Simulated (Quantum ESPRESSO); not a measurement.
# Magnetic state of LaCo2P2 from several starts

A self-consistent run ends on one state, which hangs on the start. Several orders of LaCo2P2 are started in Quantum ESPRESSO and their energies compared.

Program: Quantum ESPRESSO 7.5. Level of theory: PBEsol; plane waves with GBRV 1.5 PBEsol potentials, no spin-orbit coupling. Results are calculated unless marked as measured.

**Measured values to reproduce.**

“Co-existence of short- and long-range magnetic order in LaCo2P2” (2021, arxiv:2107.02560) quotes from earlier work for LaCo2P2, tetragonal ThCr2Si2-type (polycrystalline, earlier study): moment (ordered moment per Co, perpendicular to [001]) 0.44 ± 0.03 μB [Literature value from an earlier neutron study; in-plane direction not resolved by powder …].

Report form: the programs' logs are mostly left out.

## 1. Set-up

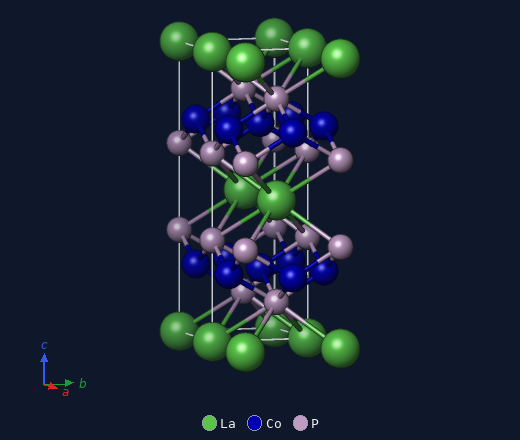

Start, viewed slightly off an axis; lanthanum green, cobalt blue, phosphorus pink. 2×1×1 cells are drawn. This picture shows the conventional cell, with its axes. Some periodic images of atoms are drawn too.

The cell comes from Materials Project 2023-11-01, a database of computed structures, and need not be the stable phase.

## 2. Run 1 (ferro ++)

The signs are those of the starting moments on the seeded atoms, the atoms that are given a moment.

File pw.in:

```
&CONTROL
  calculation = 'scf'
  prefix = 'pwscf'
  outdir = './tmp'
  pseudo_dir = './pseudo'
  disk_io = 'nowf'
/
&SYSTEM
  ibrav = 0
  celldm(1) = 8
  nat = 5
  ntyp = 3
  ecutwfc = 40
  ecutrho = 280
  nbnd = 39
  occupations = 'smearing'
  smearing = 'fd'
  degauss = 0.00734986
  nspin = 2
  starting_magnetization(1) = 0
  starting_magnetization(2) = 0.1176
  starting_magnetization(3) = 0
/
&ELECTRONS
  conv_thr = 1d-08
  electron_maxstep = 150
  mixing_beta = 0.3
/
ATOMIC_SPECIES
La    138.9055 la_pbesol_v1.uspp.F.UPF
Co     58.9332 co_pbesol_v1.2.uspp.F.UPF
P      30.9738 p_pbesol_v1.5.uspp.F.UPF
CELL_PARAMETERS alat
  -0.4488546757941    0.4488546757941    1.3008520395518
   0.4488546757941   -0.4488546757941    1.3008520395518
   0.4488546757941    0.4488546757941   -1.3008520395518
ATOMIC_POSITIONS crystal
La      0.0000000000    0.0000000000    0.0000000000
Co      0.7500000000    0.2500000000    0.5000000000
Co      0.2500000000    0.7500000000    0.5000000000
P       0.3503490900    0.3503490900    0.0000000000
P       0.6496509100    0.6496509100    0.0000000000
K_POINTS automatic
14 14 14 0 0 0
```

Started as:

```console
> OMP_NUM_THREADS=1 mpirun -n 4 pw.x -nk 4 -in pw.in > pw.out
```

It took 33 min on 4 MPI ranks of Intel Xeon at 2.50GHz (Skylake/Cascade Lake), shared host; peak memory 1.6 GiB; 1.9 h of CPU time.

Spin moment in the atom's sphere by atom:

| atom | spin moment in the atom's sphere (μB) |
| --- | --- |
| La1 | 0.011 |
| Co2 | 0.463 |
| Co3 | 0.463 |
| P4 | 0.004 |
| P5 | 0.004 |

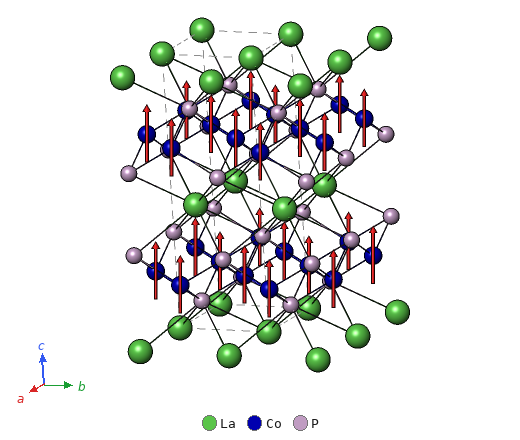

Spin moment in the atom's sphere as arrows, the longest 0.463 μB. Up and down stand for the sign. Arrows give size and sign along the axis of quantisation, drawn up and down the page. 2×2×1 conventional cells are drawn. Some periodic images of atoms are drawn too.

Read from the output:

| Item | Value |
| --- | --- |
| smearing term TS | 0.1259 eV |
| net moment | 0.961 μB |
| integrated \|m\| | 1.06 μB |
| final state | ferromagnetic |

## 3. Run 2, typed as antiferro +−

pw.in, as its differences from that of step 2:

```diff
@@ -11,6 +11,6 @@
   nat = 5
-  ntyp = 3
+  ntyp = 4
   ecutwfc = 40
   ecutrho = 280
-  nbnd = 39
+  nbnd = 37
   occupations = 'smearing'
@@ -21,3 +21,4 @@
   starting_magnetization(2) = 0.1176
-  starting_magnetization(3) = 0
+  starting_magnetization(3) = -0.1176
+  starting_magnetization(4) = 0
 /
@@ -30,3 +31,4 @@
 La    138.9055 la_pbesol_v1.uspp.F.UPF
-Co     58.9332 co_pbesol_v1.2.uspp.F.UPF
+Co1    58.9332 co_pbesol_v1.2.uspp.F.UPF
+Co2    58.9332 co_pbesol_v1.2.uspp.F.UPF
 P      30.9738 p_pbesol_v1.5.uspp.F.UPF
@@ -38,4 +40,4 @@
 La      0.0000000000    0.0000000000    0.0000000000
-Co      0.7500000000    0.2500000000    0.5000000000
-Co      0.2500000000    0.7500000000    0.5000000000
+Co1     0.7500000000    0.2500000000    0.5000000000
+Co2     0.2500000000    0.7500000000    0.5000000000
 P       0.3503490900    0.3503490900    0.0000000000
```

Wall time 38 min (4 MPI ranks); peak memory 1.6 GiB; 2.4 h of CPU time.

Spin moment in the atom's sphere by atom:

```csv
atom,spin moment in the atom's sphere (μB)
La1,0.0000
Co2,0.0001
Co3,0.0001
P4,0.0000
P5,0.0000
```

Read from the output:

- smearing term TS: 0.1700 eV
- net moment: 0 μB
- integrated |m|: 0 μB
- final state: non-magnetic

## 4. Ranking

An order is kept where moments of 0.15 μB or more survive with the typed signs; meshes match where a doubled cell samples the same k points as the first cell.

Orders:

| start | final state | typed order kept | energy over the lowest (meV a seeded atom) | largest site moment (μB) | net moment (μB a cell of the first run) | mesh matched | CPU time (s) |
| --- | --- | --- | --- | --- | --- | --- | --- |
| ferro ++ | ferromagnetic | yes | 0 | 0.4629 | 0.9613 | yes | 6702 |
| antiferro +- | non-magnetic | no | 8.602 | 0 | 0 | yes | 8670 |

## 5. What came out

* lowest state found: ferromagnetic (from ferro ++)
* largest site moment: 0.463 μB
* state without moments: 8.60 meV a seeded atom higher

At this level spin polarisation gains little. 1 start lost its moments. This is the lowest of 2 collinear or spinless starts, no proof of the ground state. A computed site moment is spin alone and hangs on the region that is counted: the program's spheres do not touch and miss the tail of the moment. Measured moments hold any orbital part as well, and belong to the order of the sample, which need not be the order of this run. Energies are free energies at an electronic temperature of 1160 K, which lowers moments and differences where the moments are itinerant.

Calculation against experiment:

```
        quantity  measured  in the sphere
moment (Co) (μB)      0.44  0.46 (+5.2 %)
```

Measured values from arxiv:2107.02560 (2021).

**Verdict.** The moment is off by +5.2 %. No cell relaxation is part of this session.

[Logs and program files are shortened in this print: banners, set-up blocks, solver, clock and traceback lines can be left out without a mark of their own.]

[Logs are printed without paths, hosts, clocks, repeated set-up lines and the standing remarks that a program may print on its own settings, such as how far it seeks lower states.]

[Hosts, paths, dates, database ids (printed as entryN), source tags and the programs' standing remarks are cut or masked in the printed files.]

[Where a cell is said to come from a database of computed structures, the database is the Materials Project.]
